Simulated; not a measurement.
**C6H17ClHfN2O: one molecule under many settings**

Aim: run C6H17ClHfN2O under a spread of inputs, and see what each costs and gives.

Program: an electronic-structure code, Gaussian basis. Level of theory: the settings change from run to run. These are calculated values, not measurements.

### Step 1. The molecule

The geometry comes from an earlier relaxation with PBE0-D4 in a triple-zeta def2 set; it is a stationary point, not always the lowest conformer. Hf takes a core potential in def2 sets; no spin-orbit term is included.

SMILES `CC[N](CC)[Hf]([OH])([Cl])[N](C)C`, 28 atoms, charge 0, spin multiplicity 1.

Atoms are counted from 1 here; the program's logs count them from 0.

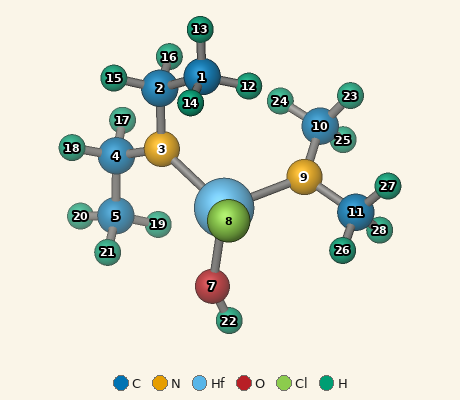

The structure; colours as in the key; atoms are numbered from 1 in the order of the file.

### Step 2. wB97X/def2-SVPD

in.yaml reads:

```yaml
crystal:
  periodic: [false, false, false]
  atoms:
    - {symbol: C, position_ang: [0.285173, -1.656625, 1.969995]}
    - {symbol: C, position_ang: [1.461297, -1.241604, 1.107088]}
    - {symbol: N, position_ang: [1.284992, 0.026223, 0.417475]}
    - {symbol: C, position_ang: [2.506309, 0.358569, -0.291045]}
    - {symbol: C, position_ang: [2.443627, 1.614484, -1.131989]}
    - {symbol: Hf, position_ang: [-0.507906, 1.005909, 0.526750]}
    - {symbol: O, position_ang: [-0.412101, 2.720287, -0.348960]}
    - {symbol: Cl, position_ang: [-1.390120, 1.407211, 2.725792]}
    - {symbol: N, position_ang: [-1.833635, -0.141000, -0.487748]}
    - {symbol: C, position_ang: [-1.670777, -1.378519, -1.202986]}
    - {symbol: C, position_ang: [-3.185811, 0.364882, -0.551568]}
    - {symbol: H, position_ang: [-0.647864, -1.722314, 1.398412]}
    - {symbol: H, position_ang: [0.465468, -2.647780, 2.389944]}
    - {symbol: H, position_ang: [0.128994, -0.968985, 2.803911]}
    - {symbol: H, position_ang: [2.360645, -1.191497, 1.739936]}
    - {symbol: H, position_ang: [1.661435, -2.030522, 0.364098]}
    - {symbol: H, position_ang: [2.778888, -0.489148, -0.939756]}
    - {symbol: H, position_ang: [3.330395, 0.452750, 0.433631]}
    - {symbol: H, position_ang: [1.675568, 1.541980, -1.906097]}
    - {symbol: H, position_ang: [3.404715, 1.770371, -1.626700]}
    - {symbol: H, position_ang: [2.225622, 2.498389, -0.529809]}
    - {symbol: H, position_ang: [-0.794811, 3.342381, -0.960935]}
    - {symbol: H, position_ang: [-2.315284, -2.171706, -0.794393]}
    - {symbol: H, position_ang: [-0.635748, -1.722256, -1.148145]}
    - {symbol: H, position_ang: [-1.929291, -1.268061, -2.266467]}
    - {symbol: H, position_ang: [-3.285179, 1.302198, 0.009862]}
    - {symbol: H, position_ang: [-3.905156, -0.341884, -0.113976]}
    - {symbol: H, position_ang: [-3.499424, 0.566290, -1.586300]}
basis:
  gaussian: {orbitals: def2-SVPD}
hamiltonian: {xc: {name: wB97X}}
output: {forces: true}
```

Launch:

```
$ dft run in.yaml --threads 11 --pin off --events-out ev --progress --plain --max-ram 120832MiB --backend cuda --devices 0, --max-vram 75GiB
```

Log, shortened:

```text
Functional definition: wB97X
  name "wB97X"
  cite "Chai & Head-Gordon, J. Chem. Phys. 128, 084106 (2008) doi:10.1063/1.2834918"
  cite "Becke, J. Chem. Phys. 107, 8554 (1997) doi:10.1063/1.475007"
[...]
  # The coefficients of nought are those of the uniform gas.
[...]
      + exact_x_lr(omega)
[...]
      + integral(e_c_pw_opposite_spin*poly(b97_u_opposite, 1, cos1, cos2, cos3, cos4))
3236 factors; their error is unknown
1193 factors; integrals over basis functions are off by at most 2.0e-5 eV
[...]
mean field -25347.97382938 eV, -931.5208567559 hartree, gradient 1.9e-5 eV, S^2 0.000000; 0 other end points of the search recorded, 0 dependent functions left out
[...]
reference -25347.97376788 eV, -931.5208544958 hartree; 52, 52 occupied and 329, 329 virtual orbitals, 3236 factors
Total energy: -25347.97376788 eV, -931.5208544958 hartree
Atom 0 at     0.285173    -1.656625     1.969995 Å, force     0.030559    -0.047339    -0.002039 eV/Å
Atom 1 at     1.461297    -1.241604     1.107088 Å, force    -0.069592     0.035075     0.012478 eV/Å
Atom 2 at     1.284992     0.026223     0.417475 Å, force     0.061135     0.005090     0.002694 eV/Å
Atom 3 at     2.506309     0.358569    -0.291045 Å, force    -0.045547     0.052547    -0.018317 eV/Å
Atom 4 at     2.443627     1.614484    -1.131989 Å, force     0.051675    -0.023753    -0.004465 eV/Å
[...]
Atom 12 at     0.465468    -2.647780     2.389944 Å, force     0.028300    -0.188686     0.083933 eV/Å
Atom 13 at     0.128994    -0.968985     2.803911 Å, force    -0.020523     0.139321     0.183060 eV/Å
Atom 14 at     2.360645    -1.191497     1.739936 Å, force     0.155529     0.000093     0.114093 eV/Å
Atom 15 at     1.661435    -2.030522     0.364098 Å, force     0.035890    -0.149230    -0.128361 eV/Å
Atom 16 at     2.778888    -0.489148    -0.939756 Å, force     0.056075    -0.139878    -0.119029 eV/Å
Atom 17 at     3.330395     0.452750     0.433631 Å, force     0.149297     0.016803     0.119440 eV/Å
Atom 18 at     1.675568     1.541980    -1.906097 Å, force    -0.163649    -0.027473    -0.167414 eV/Å
Atom 19 at     3.404715     1.770371    -1.626700 Å, force     0.183070     0.036825    -0.099928 eV/Å
Atom 20 at     2.225622     2.498389    -0.529809 Å, force    -0.041513     0.187549     0.143016 eV/Å
Atom 21 at    -0.794811     3.342381    -0.960935 Å, force     0.032045     0.118785    -0.047018 eV/Å
Atom 22 at    -2.315284    -2.171706    -0.794393 Å, force    -0.121620    -0.142457     0.088699 eV/Å
Atom 23 at    -0.635748    -1.722256    -1.148145 Å, force     0.233329    -0.091562     0.006119 eV/Å
Atom 24 at    -1.929291    -1.268061    -2.266467 Å, force    -0.036893     0.022060    -0.185304 eV/Å
Atom 25 at    -3.285179     1.302198     0.009862 Å, force    -0.039843     0.198097     0.114968 eV/Å
Atom 26 at    -3.905156    -0.341884    -0.113976 Å, force    -0.133508    -0.133543     0.087933 eV/Å
Atom 27 at    -3.499424     0.566290    -1.586300 Å, force    -0.056038     0.041016    -0.194386 eV/Å
Dipole moment:     0.143679    -0.262043    -0.646900 e Å
```

Run time: 3.1 s. Hardware: 1 × H100 with 11 threads of AMD EPYC 7R13, shared host.

Largest force 0.397 eV/Å, dipole 3.42 D.

### Step 3. SPW92/def2-mTZVP

This run has charge -1, multiplicity 2, coordinates scaled by 1.25.

in.yaml reads:

```yaml
crystal:
  periodic: [false, false, false]
  atoms:
    - {symbol: C, position_ang: [0.356467, -2.070781, 2.462494]}
    - {symbol: C, position_ang: [1.826621, -1.552005, 1.383860]}
    - {symbol: N, position_ang: [1.606240, 0.032778, 0.521843]}
    - {symbol: C, position_ang: [3.132887, 0.448211, -0.363807]}
    - {symbol: C, position_ang: [3.054534, 2.018105, -1.414986]}
    - {symbol: Hf, position_ang: [-0.634883, 1.257386, 0.658438]}
    - {symbol: O, position_ang: [-0.515127, 3.400359, -0.436200]}
    - {symbol: Cl, position_ang: [-1.737650, 1.759013, 3.407240]}
    - {symbol: N, position_ang: [-2.292044, -0.176250, -0.609684]}
    - {symbol: C, position_ang: [-2.088472, -1.723149, -1.503733]}
    - {symbol: C, position_ang: [-3.982264, 0.456102, -0.689460]}
    - {symbol: H, position_ang: [-0.809830, -2.152892, 1.748014]}
    - {symbol: H, position_ang: [0.581835, -3.309724, 2.987431]}
    - {symbol: H, position_ang: [0.161242, -1.211231, 3.504889]}
    - {symbol: H, position_ang: [2.950806, -1.489372, 2.174920]}
    - {symbol: H, position_ang: [2.076794, -2.538153, 0.455122]}
    - {symbol: H, position_ang: [3.473610, -0.611435, -1.174695]}
    - {symbol: H, position_ang: [4.162993, 0.565937, 0.542039]}
    - {symbol: H, position_ang: [2.094460, 1.927475, -2.382621]}
    - {symbol: H, position_ang: [4.255894, 2.212963, -2.033375]}
    - {symbol: H, position_ang: [2.782028, 3.122986, -0.662261]}
    - {symbol: H, position_ang: [-0.993514, 4.177976, -1.201169]}
    - {symbol: H, position_ang: [-2.894105, -2.714633, -0.992991]}
    - {symbol: H, position_ang: [-0.794686, -2.152820, -1.435182]}
    - {symbol: H, position_ang: [-2.411613, -1.585076, -2.833084]}
    - {symbol: H, position_ang: [-4.106474, 1.627748, 0.012328]}
    - {symbol: H, position_ang: [-4.881445, -0.427355, -0.142470]}
    - {symbol: H, position_ang: [-4.374280, 0.707862, -1.982876]}
basis:
  gaussian: {orbitals: def2-mTZVP}
total_charge: -1
magnetization: {spin_polarized: true, initial_magnetization: 1}
hamiltonian: {xc: {name: SPW92}}
```

The command is unchanged.

Log, shortened:

```text
Functional definition: SPW92
  name "SPW92"
  cite "Dirac, Proc. Camb. Phil. Soc. 26, 376 (1930) doi:10.1017/S0305004100016108"
  cite "Slater, Phys. Rev. 81, 385 (1951) doi:10.1103/PhysRev.81.385"
  cite "Perdew & Wang, Phys. Rev. B 45, 13244 (1992) doi:10.1103/PhysRevB.45.13244"
[...]
2837 factors; their error is unknown
[...]
mean field -25196.41759258 eV, -925.9512677820 hartree, gradient 7.2e-6 eV, S^2 0.757030; 10 other end points of the search recorded, 0 dependent functions left out
reference -25196.41767025 eV, -925.9512706363 hartree; 53, 52 occupied and 232, 233 virtual orbitals, 2837 factors
Total energy: -25196.41767025 eV, -925.9512706363 hartree
```

Run time: 6 s. Hardware: 1 × H100 with 11 threads of AMD EPYC 7R13, shared host.

⟨S²⟩ 0.757.

### Step 4. RPBE/def2-TZVP

Set apart from the defaults: coordinates scaled by 1.05.

in.yaml reads:

```yaml
crystal:
  periodic: [false, false, false]
  atoms:
    - {symbol: C, position_ang: [0.299432, -1.739456, 2.068495]}
    - {symbol: C, position_ang: [1.534362, -1.303685, 1.162442]}
    - {symbol: N, position_ang: [1.349242, 0.027534, 0.438348]}
    - {symbol: C, position_ang: [2.631625, 0.376497, -0.305598]}
    - {symbol: C, position_ang: [2.565808, 1.695208, -1.188588]}
    - {symbol: Hf, position_ang: [-0.533302, 1.056204, 0.553088]}
    - {symbol: O, position_ang: [-0.432706, 2.856301, -0.366408]}
    - {symbol: Cl, position_ang: [-1.459626, 1.477571, 2.862081]}
    - {symbol: N, position_ang: [-1.925317, -0.148050, -0.512135]}
    - {symbol: C, position_ang: [-1.754316, -1.447445, -1.263135]}
    - {symbol: C, position_ang: [-3.345102, 0.383126, -0.579147]}
    - {symbol: H, position_ang: [-0.680257, -1.808429, 1.468332]}
    - {symbol: H, position_ang: [0.488741, -2.780168, 2.509442]}
    - {symbol: H, position_ang: [0.135443, -1.017434, 2.944107]}
    - {symbol: H, position_ang: [2.478677, -1.251072, 1.826933]}
    - {symbol: H, position_ang: [1.744507, -2.132049, 0.382302]}
    - {symbol: H, position_ang: [2.917832, -0.513605, -0.986744]}
    - {symbol: H, position_ang: [3.496914, 0.475387, 0.455313]}
    - {symbol: H, position_ang: [1.759346, 1.619079, -2.001402]}
    - {symbol: H, position_ang: [3.574951, 1.858889, -1.708035]}
    - {symbol: H, position_ang: [2.336903, 2.623308, -0.556299]}
    - {symbol: H, position_ang: [-0.834552, 3.509500, -1.008982]}
    - {symbol: H, position_ang: [-2.431048, -2.280292, -0.834112]}
    - {symbol: H, position_ang: [-0.667536, -1.808369, -1.205553]}
    - {symbol: H, position_ang: [-2.025755, -1.331464, -2.379791]}
    - {symbol: H, position_ang: [-3.449438, 1.367308, 0.010356]}
    - {symbol: H, position_ang: [-4.100414, -0.358978, -0.119675]}
    - {symbol: H, position_ang: [-3.674395, 0.594604, -1.665615]}
basis:
  gaussian: {orbitals: def2-TZVP}
hamiltonian: {xc: {name: RPBE}}
```

Same command.

Log:

```text
Functional definition: RPBE
  name "RPBE"
  cite "Hammer, Hansen & Nørskov, Phys. Rev. B 59, 7413 (1999) doi:10.1103/PhysRevB.59.7413"
  cite "Perdew, Burke & Ernzerhof, Phys. Rev. Lett. 77, 3865 (1996) doi:10.1103/PhysRevLett.77.3865"
  parameter kappa = 0.804
  parameter beta = 0.06672455060314922
  exchange = rpbe_x(kappa = kappa, mu = beta*pi^2/3)
  correlation = pbe_c(beta = beta)
2890 factors; their error is unknown
mean field evaluation 1: about -25328.6720 eV, gradient 1.3e2 eV
mean field evaluation 2: about -25019.5360 eV, gradient 3.7e2 eV
mean field evaluation 4: about -25359.8069 eV, gradient 5.2e1 eV
mean field evaluation 8: about -25365.9977 eV, gradient 1.2e0 eV
mean field evaluation 16: about -25365.9181 eV, gradient 1.9e-2 eV
mean field -25365.91810543 eV, -932.1802967376 hartree, gradient 4.9e-5 eV, S^2 0.000000; 0 other end points of the search recorded, 0 dependent functions left out
reference -25365.91817990 eV, -932.1802994746 hartree; 52, 52 occupied and 406, 406 virtual orbitals, 2890 factors
Total energy: -25365.91817990 eV, -932.1802994746 hartree
```

It took 2 s on 1 × H100 with 11 threads of AMD EPYC 7R13, shared host.

### Step 5. wPBEh/def2-TZVP

in.yaml reads:

```yaml
crystal:
  periodic: [false, false, false]
  atoms:
    - {symbol: C, position_ang: [0.285173, -1.656625, 1.969995]}
    - {symbol: C, position_ang: [1.461297, -1.241604, 1.107088]}
    - {symbol: N, position_ang: [1.284992, 0.026223, 0.417475]}
    - {symbol: C, position_ang: [2.506309, 0.358569, -0.291045]}
    - {symbol: C, position_ang: [2.443627, 1.614484, -1.131989]}
    - {symbol: Hf, position_ang: [-0.507906, 1.005909, 0.526750]}
    - {symbol: O, position_ang: [-0.412101, 2.720287, -0.348960]}
    - {symbol: Cl, position_ang: [-1.390120, 1.407211, 2.725792]}
    - {symbol: N, position_ang: [-1.833635, -0.141000, -0.487748]}
    - {symbol: C, position_ang: [-1.670777, -1.378519, -1.202986]}
    - {symbol: C, position_ang: [-3.185811, 0.364882, -0.551568]}
    - {symbol: H, position_ang: [-0.647864, -1.722314, 1.398412]}
    - {symbol: H, position_ang: [0.465468, -2.647780, 2.389944]}
    - {symbol: H, position_ang: [0.128994, -0.968985, 2.803911]}
    - {symbol: H, position_ang: [2.360645, -1.191497, 1.739936]}
    - {symbol: H, position_ang: [1.661435, -2.030522, 0.364098]}
    - {symbol: H, position_ang: [2.778888, -0.489148, -0.939756]}
    - {symbol: H, position_ang: [3.330395, 0.452750, 0.433631]}
    - {symbol: H, position_ang: [1.675568, 1.541980, -1.906097]}
    - {symbol: H, position_ang: [3.404715, 1.770371, -1.626700]}
    - {symbol: H, position_ang: [2.225622, 2.498389, -0.529809]}
    - {symbol: H, position_ang: [-0.794811, 3.342381, -0.960935]}
    - {symbol: H, position_ang: [-2.315284, -2.171706, -0.794393]}
    - {symbol: H, position_ang: [-0.635748, -1.722256, -1.148145]}
    - {symbol: H, position_ang: [-1.929291, -1.268061, -2.266467]}
    - {symbol: H, position_ang: [-3.285179, 1.302198, 0.009862]}
    - {symbol: H, position_ang: [-3.905156, -0.341884, -0.113976]}
    - {symbol: H, position_ang: [-3.499424, 0.566290, -1.586300]}
basis:
  gaussian: {orbitals: def2-TZVP}
hamiltonian: {xc: {name: wPBEh}}
output: {forces: true}
```

Launched as before.

Log, shortened:

```text
Functional definition: wPBEh
  name "wPBEh"
  cite "Heyd, Scuseria & Ernzerhof, J. Chem. Phys. 118, 8207 (2003) doi:10.1063/1.1564060"
  cite "Krukau, Vydrov, Izmaylov & Scuseria, J. Chem. Phys. 125, 224106 (2006) doi:10.1063/1.2404663"
  cite "Heyd & Scuseria, J. Chem. Phys. 120, 7274 (2004) doi:10.1063/1.1668634"
  cite "Ernzerhof & Perdew, J. Chem. Phys. 109, 3313 (1998) doi:10.1063/1.476928"
  cite "Perdew, Burke & Ernzerhof, Phys. Rev. Lett. 77, 3865 (1996) doi:10.1103/PhysRevLett.77.3865"
  parent pbe
[...]
2950 factors; their error is unknown
204 factors; integrals over basis functions are off by at most 2.5e-7 eV
[...]
mean field -25350.09747454 eV, -931.5988992761 hartree, gradient 2.8e-5 eV, S^2 0.000000; 0 other end points of the search recorded, 0 dependent functions left out
[...]
Atom 18 at     1.675568     1.541980    -1.906097 Å, force     0.008985     0.003247     0.002566 eV/Å
Atom 19 at     3.404715     1.770371    -1.626700 Å, force    -0.005311     0.001894     0.000481 eV/Å
Atom 20 at     2.225622     2.498389    -0.529809 Å, force     0.003168    -0.003082    -0.006016 eV/Å
Atom 21 at    -0.794811     3.342381    -0.960935 Å, force     0.000807     0.016855    -0.008748 eV/Å
Atom 22 at    -2.315284    -2.171706    -0.794393 Å, force     0.001428     0.001320    -0.007757 eV/Å
Atom 23 at    -0.635748    -1.722256    -1.148145 Å, force    -0.014877    -0.002309    -0.008156 eV/Å
Atom 24 at    -1.929291    -1.268061    -2.266467 Å, force    -0.000564    -0.004628     0.002970 eV/Å
Atom 25 at    -3.285179     1.302198     0.009862 Å, force    -0.005178    -0.007346    -0.006598 eV/Å
Atom 26 at    -3.905156    -0.341884    -0.113976 Å, force    -0.000183     0.004196    -0.005121 eV/Å
Atom 27 at    -3.499424     0.566290    -1.586300 Å, force    -0.002683    -0.001773     0.004495 eV/Å
Dipole moment:     0.133800    -0.235479    -0.624038 e Å
```

Wall time 2.9 s (1 × H100 with 11 threads of AMD EPYC 7R13, shared host).

Largest force 0.091 eV/Å, dipole 3.27 D.

### Step 6. r2SCAN/def2-SVPD

Options: density fitting with def2-universal-jkfit, a point charge of 2.00 e beside it, the search for lower states set to off.

in.yaml: that of step 5 with these lines changed.

```diff
@@ -32,4 +32,5 @@
 basis:
-  gaussian: {orbitals: def2-TZVP}
-hamiltonian: {xc: {name: wPBEh}}
+  gaussian: {orbitals: def2-SVPD, fitting: {mean_field: def2-universal-jkfit}, point_charges: [{charge: 2.00, position_ang: [7.787, -0.906, 0.497]}]}
+hamiltonian: {xc: {name: r2SCAN}}
+scf: {lower_state_search: off}
 output: {forces: true}
```

Same command.

Log, shortened:

```text
Functional definition: r2SCAN
  name "r2SCAN"
  cite "Furness, Kaplan, Ning, Perdew & Sun, J. Phys. Chem. Lett. 11, 8208 (2020) doi:10.1021/acs.jpclett.0c02405"
  cite "Furness, Kaplan, Ning, Perdew & Sun, J. Phys. Chem. Lett. 11, 9248 (2020) doi:10.1021/acs.jpclett.0c03077"
  parent r2scan
[...]
1342 factors; integrals over basis functions are off by at most 2.3e-1 eV
[...]
mean field -25343.48798154 eV, -931.3560048885 hartree, gradient 4.4e-6 eV, S^2 0.000000; 0 other end points of the search recorded, 0 dependent functions left out
[...]
reference -25343.48800466 eV, -931.3560057380 hartree; 52, 52 occupied and 329, 329 virtual orbitals, 1342 factors
Total energy: -25343.48800466 eV, -931.3560057380 hartree
Atom 0 at     0.285173    -1.656625     1.969995 Å, force     0.056548    -0.031041     0.027358 eV/Å
[...]
Atom 20 at     2.225622     2.498389    -0.529809 Å, force    -0.068046     0.171869     0.126947 eV/Å
Atom 21 at    -0.794811     3.342381    -0.960935 Å, force    -0.160098     0.269394    -0.194022 eV/Å
Atom 22 at    -2.315284    -2.171706    -0.794393 Å, force    -0.130703    -0.144299     0.079262 eV/Å
Atom 23 at    -0.635748    -1.722256    -1.148145 Å, force     0.260645    -0.109724     0.002191 eV/Å
Atom 24 at    -1.929291    -1.268061    -2.266467 Å, force    -0.052838     0.021576    -0.191981 eV/Å
Atom 25 at    -3.285179     1.302198     0.009862 Å, force    -0.026164     0.199754     0.122291 eV/Å
Atom 26 at    -3.905156    -0.341884    -0.113976 Å, force    -0.116259    -0.137103     0.094763 eV/Å
Atom 27 at    -3.499424     0.566290    -1.586300 Å, force    -0.038335     0.035398    -0.193448 eV/Å
Dipole moment:    -0.718424    -0.127082    -0.670688 e Å
Checks for a lower state left out: stability, starts, cluster_reference, orbital_swaps, neighbouring_geometries, increment
```

Run time: 1.7 s. Hardware: 1 × H100 with 11 threads of AMD EPYC 7R13, shared host.

Largest force 1.120 eV/Å, dipole 4.76 D.

### Step 7. revPBE/def2-TZVPD

This run has charge +1, multiplicity 2, D4 dispersion.

in.yaml: that of step 6 with these lines changed.

```diff
@@ -32,5 +32,6 @@
 basis:
-  gaussian: {orbitals: def2-SVPD, fitting: {mean_field: def2-universal-jkfit}, point_charges: [{charge: 2.00, position_ang: [7.787, -0.906, 0.497]}]}
-hamiltonian: {xc: {name: r2SCAN}}
-scf: {lower_state_search: off}
+  gaussian: {orbitals: def2-TZVPD}
+total_charge: 1
+magnetization: {spin_polarized: true, initial_magnetization: 1}
+hamiltonian: {xc: {name: revPBE}, dispersion: d4}
 output: {forces: true}
```

The command is unchanged.

Log, shortened:

```text
Functional definition: revPBE
  name "revPBE"
  cite "Zhang & Yang, Phys. Rev. Lett. 80, 890 (1998) doi:10.1103/PhysRevLett.80.890"
  cite "Perdew, Burke & Ernzerhof, Phys. Rev. Lett. 77, 3865 (1996) doi:10.1103/PhysRevLett.77.3865"
[...]
3100 factors; their error is unknown
[...]
mean field -25354.42584766 eV, -931.7579640546 hartree, gradient 2.3e-5 eV, S^2 0.755231; 6 other end points of the search recorded, 0 dependent functions left out
[...]
reference -25354.42596162 eV, -931.7579682425 hartree; 52, 51 occupied and 526, 527 virtual orbitals, 3100 factors
Total energy: -25356.52089253 eV, -931.8349555332 hartree
Atom 0 at     0.285173    -1.656625     1.969995 Å, force    -0.069257     0.071260     0.097522 eV/Å
Atom 1 at     1.461297    -1.241604     1.107088 Å, force    -0.361813    -0.327395     0.300358 eV/Å
[...]
Atom 18 at     1.675568     1.541980    -1.906097 Å, force    -0.119564    -0.015014    -0.211506 eV/Å
Atom 19 at     3.404715     1.770371    -1.626700 Å, force     0.170507     0.022759    -0.090645 eV/Å
Atom 20 at     2.225622     2.498389    -0.529809 Å, force     0.018915     0.206176     0.118818 eV/Å
Atom 21 at    -0.794811     3.342381    -0.960935 Å, force    -0.245559     0.575819    -0.433661 eV/Å
Atom 22 at    -2.315284    -2.171706    -0.794393 Å, force    -0.145224    -0.045892     0.132401 eV/Å
Atom 23 at    -0.635748    -1.722256    -1.148145 Å, force     0.199793    -0.116896     0.036150 eV/Å
Atom 24 at    -1.929291    -1.268061    -2.266467 Å, force    -0.157797     0.029284    -0.160599 eV/Å
Atom 25 at    -3.285179     1.302198     0.009862 Å, force    -0.008332     0.167015     0.098339 eV/Å
Atom 26 at    -3.905156    -0.341884    -0.113976 Å, force    -0.083085    -0.197939     0.022265 eV/Å
Atom 27 at    -3.499424     0.566290    -1.586300 Å, force     0.015982    -0.051976    -0.216275 eV/Å
Dipole moment:     0.161650    -0.767863    -0.917344 e Å
```

It took 6.5 s on 1 × H100 with 11 threads of AMD EPYC 7R13, shared host.

Largest force 2.177 eV/Å, ⟨S²⟩ 0.755.

(Continued in part 2 of 2.)
